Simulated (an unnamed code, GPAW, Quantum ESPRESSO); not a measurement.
# Bands by layer and vacuum level of monolayer YCl, part 8 of 8

Aim: the bands that angle-resolved photoemission would see on monolayer YCl, and the vacuum level.

unnamed code, Quantum ESPRESSO 7.5 and GPAW 26.7.0; DFT, PBEsol, plane-wave PAW, default files, scalar-relativistic (the session's first sound run).

So far, work function, upper face (eV): step 3 (relaxing the atoms, PBEsol) 4.63; step 4 (layer-resolved bands, DOS and potential, PBEsol) 4.61; step 6 (Quantum ESPRESSO: planar potential) 4.61; step 9 (GPAW, plane waves, PBEsol, GPAW) 4.61.

## (10) GPAW with atomic orbitals (continued)

Level of this step: DFT, PBEsol, PAW datasets of GPAW, numerical atomic orbitals (LCAO), scalar-relativistic (GPAW).

Peaks of A(k,E) at the labelled points: for each region the eleven nearest the zero at most, each over 6 % of that point's highest, and the highest may be left out; weight and spread sum the levels within three half widths or 0.3 eV, so near peaks share levels. Peaks of the spectral function, the first 40 of 70 rows:

```
point  weight on  E (eV)  A (1/eV)  weight near the peak  rms spread of levels (eV)
    K      total   -5.38     7.233                     4                       0.14
    K      total    -5.1     7.453                     4                       0.14
    K      total    -4.7     6.816                     2                       0.01
    K      total   -0.36     3.679                     1                          0
    K      total       0       6.6                     2                          0
    K      total    2.52     6.565                     2                          0
    K      total    3.02     3.579                     1                          0
    K        top   -5.38     3.521                 1.955                       0.14
    K        top    -5.1     3.643                 1.955                       0.14
    K        top    -4.7     3.212                  0.94                       0.01
    K        top   -0.36     0.329                 0.085                          0
    K        top       0     0.714                 0.216                          0
    K        top    2.52     1.793                 0.552                          0
    K        top    3.02      0.66                 0.175                          0
    K     middle    -4.7     0.299                  0.09                       0.01
    K     middle   -0.36     2.931                 0.809                          0
    K     middle       0     4.875                 1.476                          0
    K     middle    2.52     2.688                  0.81                          0
    K     middle    3.02     2.013                 0.578                          0
    Γ      total    -5.5     3.768                     2                      0.116
    Γ      total   -5.28     3.798                     2                      0.116
    Γ      total   -4.16     12.22                     4                      0.021
    Γ      total   -1.84     3.235                     1                          0
    Γ      total   -0.06     3.242                     1                          0
    Γ      total    1.74     7.023                     3                       0.12
    Γ      total    1.98     4.605                     3                       0.12
    Γ      total    2.34     6.976                     2                          0
    Γ      total    2.94     7.142                     3                      0.103
    Γ      total    3.14     4.511                     3                      0.103
    Γ        top    -5.5     1.536                 0.843                      0.116
    Γ        top   -5.28     1.659                 0.843                      0.116
    Γ        top   -4.16     5.906                 1.935                      0.021
    Γ        top   -1.84     0.519                 0.157                          0
    Γ        top   -0.06     0.679                 0.208                          0
    Γ        top    1.74     1.315                 0.611                      0.125
    Γ        top    1.98     1.062                 0.611                      0.125
    Γ        top    2.34     1.329                 0.369                          0
    Γ        top    2.96     1.997                 0.994                      0.109
    Γ        top    3.16     1.798                 0.994                      0.109
    Γ     middle    -5.5     0.598                 0.263                      0.111
```

The planar mean, electrostatic potential oscillates, so the rows of the table below give means over windows of 2 Å about each position, cut where the curve ends. Its maxima inside the range that stand out by 2 % of the span (Å: eV): 8.2: -3.76, 10.6: 1.21, 12.9: -3.76. Its minima: 7.5: -13.5, 9.2: -16.4, 12.0: -16.4, 13.6: -13.5.

From the Fermi level. Table of planar mean, electrostatic potential by z; means over each step:

```
z (Å)  planar mean, electrostatic potential (eV)
    0                                       4.76
    2                                       4.76
    4                                       4.76
    6                                       3.71
    8                                      -8.20
   10                                      -5.38
   12                                      -8.97
   14                                      -3.83
   16                                       4.71
   18                                       4.76
   20                                       4.76
```

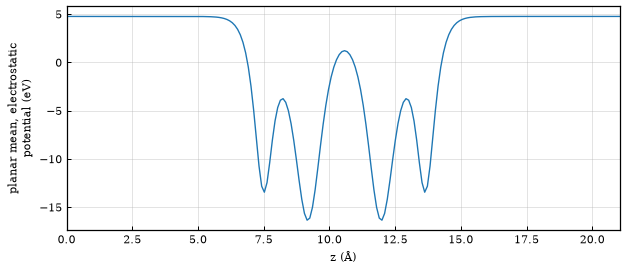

Planar mean, electrostatic potential against z.

The DOS has structure finer than the step of the table below, so its rows give means over 2 eV, whole bins alone (the curve runs from -24 to 2.6 eV). Peaks (eV: height): -22.7: 29.9, -16.2: 13.3, -4.8: 14.5, 0.0: 10.8, 2.4: 7.00.

The DOS by E, zero at the Fermi level; means over each step:

```
E (eV)  DOS (states/eV/cell)
   -22                  5.56
   -20                     0
   -18                     0
   -16                  2.00
   -14                     0
   -12                     0
   -10                     0
    -8                     0
    -6                  2.17
    -4                  3.83
    -2                 0.429
     0                  2.45
```

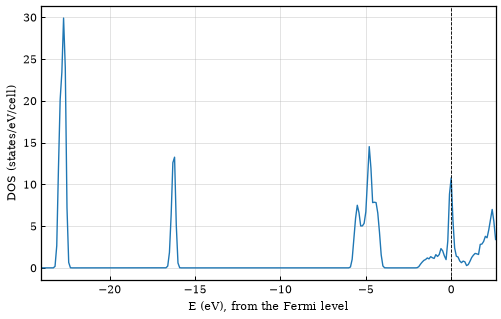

DOS against E.

Levels are drawn here with a half width of 0.1 eV, so heights of A(k,E) don't compare between steps with other widths.

## (11) Cross-check between programs

Same cell, functional and SCF mesh; potentials, basis and cutoffs are each program's own. Levels count from each run's own zero. The LCAO run uses a double-zeta polarised basis, which isn't converged: its levels can miss those of plane waves by tenths of an eV or more, filled ones included.

| quantity | unnamed code | QE | GPAW | GPAW LCAO |
| --- | --- | --- | --- | --- |
| work function, upper face (eV) | 4.61 | 4.61 | 4.61 | 4.76 |
| level at K (eV) | -4.71 | -4.71 | -4.71 | -4.71 |
| level at K (eV) | -0.37 | -0.37 | -0.37 | -0.36 |
| level at K (eV) | 0.00 | 0.00 | -0.01 | -0.01 |
| level at K (eV) | 2.48 | 2.48 | 2.48 | 2.52 |
| level at Γ (eV) | -1.87 | -1.87 | -1.88 | -1.84 |
| level at Γ (eV) | -0.09 | -0.09 | -0.09 | -0.07 |
| level at Γ (eV) | 1.73 | 1.74 | 1.74 | 1.73 |
| level at Γ (eV) | 1.95 | 1.95 | 1.95 | 1.99 |
| level at M (eV) | -0.55 | -0.55 | -0.55 | -0.54 |
| level at M (eV) | -0.19 | -0.19 | -0.19 | -0.18 |
| level at M (eV) | -0.04 | -0.04 | -0.04 | -0.04 |
| level at M (eV) | 1.14 | 1.14 | 1.14 | 1.18 |

## (12) What came out

| Item | Value |
| --- | --- |
| work function | 4.61 eV |
| Y 4d centre of the filled part above −10 eV, from the plotted curve, layer 3 | -1.92 eV |

In words: The Fermi level of monolayer YCl lies 4.61 eV below the vacuum. At 21.2 eV the valence spectrum has its highest listed peaks within 10.8 eV at 0.1 eV (Y 4d) and 4.8 eV (Cl 3p). At 1486.7 eV the valence spectrum has its highest listed peaks within 13 eV at 0.1 eV (Y 4d) and 4.8 eV (Cl 3p), and the deeper Y 4p line at 22.8 eV is higher still (without the spin–orbit splitting that a measurement shows). The shell named is the one with most of the intensity, cross sections included, not always the one with most states there. The plane-wave programs agree on the work function, upper face to 0.01 eV. Over the 12 levels in this table, those of QE differ from the unnamed code's by 0.002 eV on average and 0.005 eV at most, matching each to the nearest level within 0.3 eV. Over the 12 levels in this table, those of GPAW differ from the unnamed code's by 0.002 eV on average and 0.006 eV at most, matching each to the nearest level within 0.3 eV. Over the 12 levels in this table, those of GPAW LCAO differ from the unnamed code's by 0.017 eV on average and 0.040 eV at most, matching each to the nearest level within 0.3 eV. The in-plane lattice is the parent's, not this functional's own. Small or evenly spaced maxima in the DOS and spectra can be ripples of the k-mesh.

Wall times in the study that this comes from, which may hold more runs than are used here (YCl, 4 atoms), on shared hosts:

| program | run | level | k-mesh | cutoff | hardware | wall time |
| --- | --- | --- | --- | --- | --- | --- |
| unnamed code | SCF, states at listed k-points, fields at the nuclei and DOS | PBEsol | 12×12×1 | 420 eV | 4 threads of Intel Xeon Platinum 8488C (Sapphire Rapids) | 4.6 s |

Each time is that of one step. Some steps read the files of earlier runs, which need not all be listed here.

[Logs are printed without paths, hosts, clocks, repeated set-up lines and the standing remarks that a program may print on its own settings, such as how far it seeks lower states.]

[Hosts, paths, dates, database ids (printed as entryN), source tags and the programs' standing remarks are cut or masked in the printed files.]

[Maps of the electrostatic potential energy from the unnamed code leave out the sawtooth potential of an applied field or a dipole correction, so their vacuum need not be flat; work functions include it.]
